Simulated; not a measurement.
Molecular dynamics of Ca2O

- system: Ca2O
- method: RKS BLYP-d3bjatm/def2-SVP

The geometry comes from this level: PBE0-D4/def2-TZVP. Figures and captions count atoms from 1; the log counts them from 0 in places.

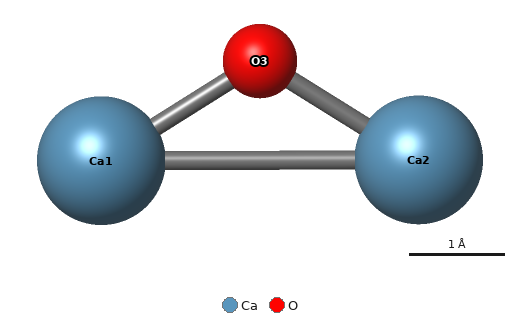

*The input geometry (ball-and-stick view, seen on its broad side; atoms are numbered from 1 in the order of the input). Sticks mark near contacts.*

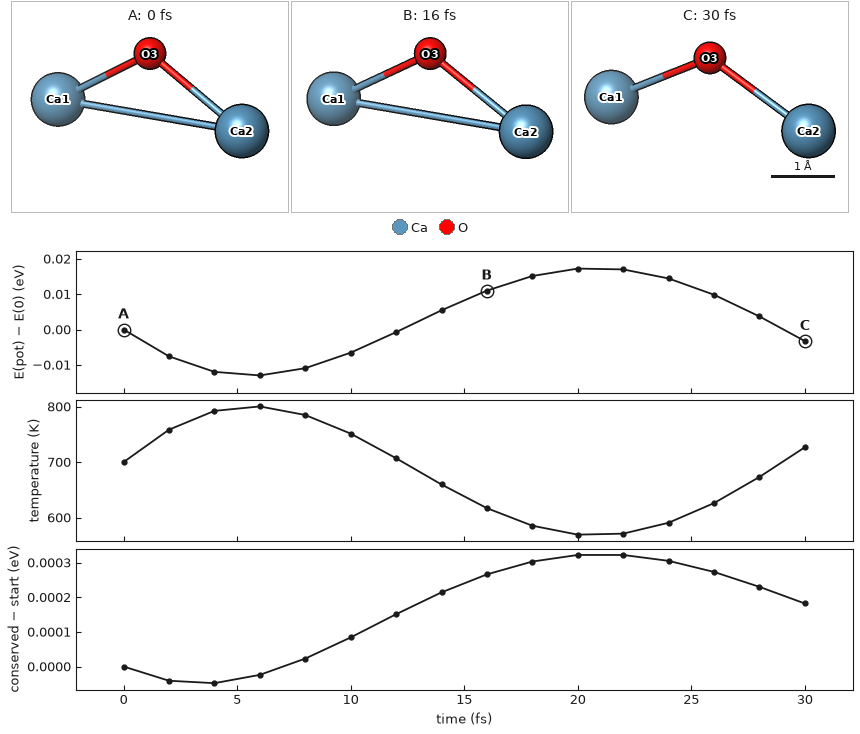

*Frames of the molecular dynamics (ball-and-stick, seen at a tilt) above the curves, on which the letters mark them.*

The trajectory kept here has 16 frames over 30 fs. The temperature starts at 700 K, ranges from 569 to 800 K and averages 620 K over the second half. The potential energy ends 0.003 eV below its first value. The conserved quantity stays within 0.00037 eV. After an unweighted best fit of the last frame on the first, the root-mean-square displacement is 0.11 Å.

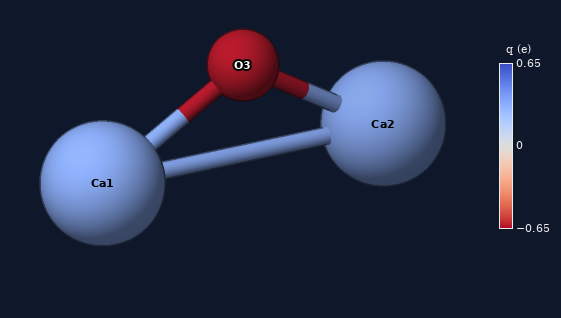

*Mulliken charges, as the colour of each atom (ball-and-stick view, seen at a tilt; atoms are numbered from 1 in the order of the input).*

By element: Ca +0.31 and O −0.62 e.

The input and output of the run follow.

Input:
```yaml
crystal:
  periodic: [false, false, false]
  atoms:
    - {symbol: Ca, position_ang: [-0.943238, 1.422066, 0.040359]}
    - {symbol: Ca, position_ang: [0.299101, -1.672192, -0.166932]}
    - {symbol: O, position_ang: [0.644137, 0.250126, 0.126573]}
basis:
  gaussian: {orbitals: def2-SVP}
hamiltonian: {xc: {name: BLYP}, dispersion: d3bjatm}
md: {timestep: 2 fs, n_steps: 15, ensemble: nve, temperature: 700, initial_velocities: maxwell_boltzmann, seed: 88}
scf: {omitted_lower_state_checks: [starts]}
```

Launched with:
```bash
dft run in.yaml --threads 4 --pin off --events-out ev --progress --plain --max-ram 3916MiB
```

Log:
```
Functional definition: BLYP
  name "BLYP"
  cite "Becke, Phys. Rev. A 38, 3098 (1988) doi:10.1103/PhysRevA.38.3098"
  cite "Lee, Yang & Parr, Phys. Rev. B 37, 785 (1988) doi:10.1103/PhysRevB.37.785"
  parameter beta = 0.0042
  parameter a = 0.04918
  parameter b = 0.132
  parameter c = 0.2533
  parameter d = 0.349
  exchange = b88_x(beta = beta)
  correlation = lyp_c(a = a, b = b, c = c, d = d)
these checks for a lower state are left out or cut short: starts
711 factors; their error is unknown
mean field evaluation 1: about -38902.2802 eV, gradient 8.7e1 eV
mean field evaluation 2: about -38648.1845 eV, gradient 1.9e2 eV
mean field evaluation 4: about -38909.7388 eV, gradient 4.0e1 eV
mean field evaluation 8: about -38918.6458 eV, gradient 3.0e0 eV
mean field evaluation 16: about -38918.6797 eV, gradient 2.5e-3 eV
mean field -38918.67965861 eV, -1430.2350974255 hartree, gradient 1.0e-5 eV, S^2 0.000000; 0 other end points of the search recorded, 0 dependent functions left out
the calculation of the forces begins
reference -38918.67989824 eV, -1430.2351062317 hartree; 24, 24 occupied and 38, 38 virtual orbitals, 711 factors
md step     0: t =     0.00 fs  T =   700.0 K  F+E_penalty+E_count = -38918.81058940 eV  E_kin = 0.090482 eV  conserved = -38918.72010740 eV  (32 SCF iters)
these checks for a lower state are left out or cut short: starts, cluster_reference, orbital_swaps, neighbouring_geometries, increment
711 factors; their error is unknown
mean field -38918.68732225 eV, -1430.2353790588 hartree, gradient 6.6e-5 eV, S^2 0.000000; 0 other end points of the search recorded, 0 dependent functions left out
[... from here on the field's lines of each further geometry are left out, up to the last ...]
md step     1: t =     2.00 fs  T =   758.4 K  F+E_penalty+E_count = -38918.81818057 eV  E_kin = 0.098033 eV  conserved = -38918.72014778 eV  (28 SCF iters)
md step     2: t =     4.00 fs  T =   792.3 K  F+E_penalty+E_count = -38918.82256502 eV  E_kin = 0.102410 eV  conserved = -38918.72015488 eV  (29 SCF iters)
md step     3: t =     6.00 fs  T =   800.3 K  F+E_penalty+E_count = -38918.82357584 eV  E_kin = 0.103444 eV  conserved = -38918.72013140 eV  (29 SCF iters)
md step     4: t =     8.00 fs  T =   784.8 K  F+E_penalty+E_count = -38918.82153238 eV  E_kin = 0.101448 eV  conserved = -38918.72008429 eV  (28 SCF iters)
md step     5: t =    10.00 fs  T =   751.3 K  F+E_penalty+E_count = -38918.81713651 eV  E_kin = 0.097114 eV  conserved = -38918.72002275 eV  (29 SCF iters)
md step     6: t =    12.00 fs  T =   706.9 K  F+E_penalty+E_count = -38918.81133127 eV  E_kin = 0.091375 eV  conserved = -38918.71995611 eV  (29 SCF iters)
md step     7: t =    14.00 fs  T =   659.6 K  F+E_penalty+E_count = -38918.80515129 eV  E_kin = 0.085258 eV  conserved = -38918.71989312 eV  (29 SCF iters)
md step     8: t =    16.00 fs  T =   616.9 K  F+E_penalty+E_count = -38918.79958408 eV  E_kin = 0.079743 eV  conserved = -38918.71984077 eV  (29 SCF iters)
md step     9: t =    18.00 fs  T =   585.3 K  F+E_penalty+E_count = -38918.79545714 eV  E_kin = 0.075653 eV  conserved = -38918.71980370 eV  (28 SCF iters)
md step    10: t =    20.00 fs  T =   569.2 K  F+E_penalty+E_count = -38918.79335845 eV  E_kin = 0.073573 eV  conserved = -38918.71978520 eV  (29 SCF iters)
md step    11: t =    22.00 fs  T =   571.0 K  F+E_penalty+E_count = -38918.79358782 eV  E_kin = 0.073803 eV  conserved = -38918.71978498 eV  (29 SCF iters)
md step    12: t =    24.00 fs  T =   590.6 K  F+E_penalty+E_count = -38918.79614662 eV  E_kin = 0.076344 eV  conserved = -38918.71980234 eV  (28 SCF iters)
md step    13: t =    26.00 fs  T =   626.0 K  F+E_penalty+E_count = -38918.80075288 eV  E_kin = 0.080918 eV  conserved = -38918.71983440 eV  (29 SCF iters)
md step    14: t =    28.00 fs  T =   673.1 K  F+E_penalty+E_count = -38918.80688604 eV  E_kin = 0.087009 eV  conserved = -38918.71987703 eV  (28 SCF iters)
the calculation of the forces begins
reference -38918.68333330 eV, -1430.2352324677 hartree; 24, 24 occupied and 38, 38 virtual orbitals, 711 factors
these checks for a lower state are left out or cut short: starts
711 factors; their error is unknown
mean field -38918.68309246 eV, -1430.2352236171 hartree, gradient 4.6e-5 eV, S^2 0.000000; 0 other end points of the search recorded, 0 dependent functions left out
the calculation of the forces begins
reference -38918.68333330 eV, -1430.2352324677 hartree; 24, 24 occupied and 38, 38 virtual orbitals, 711 factors
md step    15: t =    30.00 fs  T =   726.7 K  F+E_penalty+E_count = -38918.81385338 eV  E_kin = 0.093929 eV  conserved = -38918.71992484 eV  (15 SCF iters)
Total energy: -38918.81409422 eV, -1430.2400378428 hartree
Atom 0 at    -0.973556     1.539575     0.050718 Å, force     0.447227    -0.382413     0.017698 eV/Å
Atom 1 at     0.358758    -1.778535    -0.171555 Å, force     0.061843     0.590240     0.083615 eV/Å
Atom 2 at     0.570641     0.222153     0.112203 Å, force    -0.509070    -0.207827    -0.101313 eV/Å
Dipole moment:    -0.276095    -0.106157    -0.054120 e Å
Checks for a lower state left out: starts
```

Trajectory as extended XYZ (Å, eV, eV/Å), 16 frames, from step=0 to step=15:
```
3
Properties=species:S:1:pos:R:3:forces:R:3 step=0 time_fs=0.0 energy=-38918.81059 temperature=700.0
Ca   -0.9432    1.4221    0.0404   -0.2977   0.3762   0.0036
Ca    0.2991   -1.6722   -0.1669    0.0438  -0.4752  -0.0535
O     0.6441    0.2501    0.1266    0.2539   0.0990   0.0500
3
Properties=species:S:1:pos:R:3:forces:R:3 step=1 time_fs=2.0 energy=-38918.81818 temperature=758.4
Ca   -0.9473    1.4309    0.0409   -0.1508   0.2508   0.0094
Ca    0.3024   -1.6809   -0.1675    0.0587  -0.3149  -0.0311
O     0.6460    0.2497    0.1268    0.0921   0.0641   0.0217
3
Properties=species:S:1:pos:R:3:forces:R:3 step=2 time_fs=4.0 energy=-38918.82257 temperature=792.3
Ca   -0.9515    1.4400    0.0414   -0.0056   0.1266   0.0151
Ca    0.3057   -1.6899   -0.1682    0.0741  -0.1521  -0.0083
O     0.6481    0.2494    0.1271   -0.0685   0.0255  -0.0069
3
Properties=species:S:1:pos:R:3:forces:R:3 step=3 time_fs=6.0 energy=-38918.82358 temperature=800.3
Ca   -0.9556    1.4492    0.0420    0.1319   0.0080   0.0205
Ca    0.3092   -1.6990   -0.1688    0.0891   0.0068   0.0140
O     0.6500    0.2492    0.1273   -0.2209  -0.0149  -0.0345
3
Properties=species:S:1:pos:R:3:forces:R:3 step=4 time_fs=8.0 energy=-38918.82153 temperature=784.8
Ca   -0.9597    1.4585    0.0425    0.2573  -0.1013   0.0252
Ca    0.3127   -1.7081   -0.1695    0.1027   0.1567   0.0349
O     0.6514    0.2489    0.1275   -0.3600  -0.0553  -0.0601
3
Properties=species:S:1:pos:R:3:forces:R:3 step=5 time_fs=10.0 energy=-38918.81714 temperature=751.3
Ca   -0.9635    1.4676    0.0431    0.3673  -0.1990   0.0291
Ca    0.3163   -1.7171   -0.1701    0.1143   0.2932   0.0539
O     0.6519    0.2486    0.1275   -0.4816  -0.0941  -0.0829
3
Properties=species:S:1:pos:R:3:forces:R:3 step=6 time_fs=12.0 energy=-38918.81133 temperature=706.9
Ca   -0.9670    1.4765    0.0437    0.4598  -0.2834   0.0320
Ca    0.3200   -1.7258   -0.1706    0.1232   0.4132   0.0703
O     0.6512    0.2479    0.1273   -0.5829  -0.1298  -0.1024
3
Properties=species:S:1:pos:R:3:forces:R:3 step=7 time_fs=14.0 energy=-38918.80515 temperature=659.6
Ca   -0.9700    1.4852    0.0444    0.5334  -0.3536   0.0340
Ca    0.3238   -1.7341   -0.1711    0.1289   0.5146   0.0840
O     0.6492    0.2470    0.1269   -0.6623  -0.1610  -0.1180
3
Properties=species:S:1:pos:R:3:forces:R:3 step=8 time_fs=16.0 energy=-38918.79958 temperature=616.9
Ca   -0.9725    1.4935    0.0451    0.5876  -0.4090   0.0350
Ca    0.3278   -1.7419   -0.1715    0.1312   0.5960   0.0946
O     0.6455    0.2457    0.1262   -0.7188  -0.1870  -0.1296
3
Properties=species:S:1:pos:R:3:forces:R:3 step=9 time_fs=18.0 energy=-38918.79546 temperature=585.3
Ca   -0.9744    1.5014    0.0458    0.6222  -0.4495   0.0350
Ca    0.3319   -1.7491   -0.1718    0.1300   0.6567   0.1020
O     0.6401    0.2439    0.1252   -0.7522  -0.2071  -0.1371
3
Properties=species:S:1:pos:R:3:forces:R:3 step=10 time_fs=20.0 energy=-38918.79336 temperature=569.2
Ca   -0.9758    1.5089    0.0465    0.6374  -0.4751   0.0341
Ca    0.3361   -1.7557   -0.1720    0.1253   0.6962   0.1063
O     0.6329    0.2417    0.1239   -0.7627  -0.2211  -0.1404
3
Properties=species:S:1:pos:R:3:forces:R:3 step=11 time_fs=22.0 energy=-38918.79359 temperature=571.0
Ca   -0.9765    1.5160    0.0473    0.6337  -0.4857   0.0322
Ca    0.3404   -1.7616   -0.1721    0.1173   0.7148   0.1075
O     0.6239    0.2389    0.1222   -0.7510  -0.2291  -0.1397
3
Properties=species:S:1:pos:R:3:forces:R:3 step=12 time_fs=24.0 energy=-38918.79615 temperature=590.6
Ca   -0.9766    1.5226    0.0481    0.6118  -0.4815   0.0295
Ca    0.3449   -1.7668   -0.1721    0.1064   0.7127   0.1057
O     0.6130    0.2355    0.1201   -0.7182  -0.2313  -0.1351
3
Properties=species:S:1:pos:R:3:forces:R:3 step=13 time_fs=26.0 energy=-38918.80075 temperature=626.0
Ca   -0.9761    1.5287    0.0490    0.5725  -0.4626   0.0260
Ca    0.3494   -1.7714   -0.1720    0.0932   0.6907   0.1009
O     0.6005    0.2316    0.1178   -0.6656  -0.2281  -0.1270
3
Properties=species:S:1:pos:R:3:forces:R:3 step=14 time_fs=28.0 energy=-38918.80689 temperature=673.1
Ca   -0.9751    1.5343    0.0498    0.5171  -0.4294   0.0221
Ca    0.3540   -1.7753   -0.1718    0.0781   0.6495   0.0935
O     0.5863    0.2271    0.1151   -0.5952  -0.2201  -0.1156
3
Properties=species:S:1:pos:R:3:forces:R:3 step=15 time_fs=30.0 energy=-38918.81385 temperature=726.7
Ca   -0.9736    1.5396    0.0507    0.4472  -0.3824   0.0177
Ca    0.3588   -1.7785   -0.1716    0.0618   0.5902   0.0836
O     0.5706    0.2222    0.1122   -0.5091  -0.2078  -0.1013
```

Summary:

```tsv
quantity	value
outcome	finished
mean temperature over the second half	620 K
trajectory	15 steps, 30 fs
ensemble	nve
temperature in the input	700 K
time step	2 fs
potential energy (last step)	−38918.8141 eV
mean-field energy (last step)	−38918.6833 eV
dispersion energy (last step)	−0.1308 eV
SCF solution under orbital rotations (last step)	stable
largest force (length of the vector) (last step)	0.599 eV/Å
dipole moment (last step)	1.44 D
hardware	4 threads of Arm Neoverse V2, 23 GiB of memory available, shared host
wall time	7 s (CPU time 25 s)
peak memory	0.25 GiB
```

Remarks:

So short a trajectory is not equilibrated.
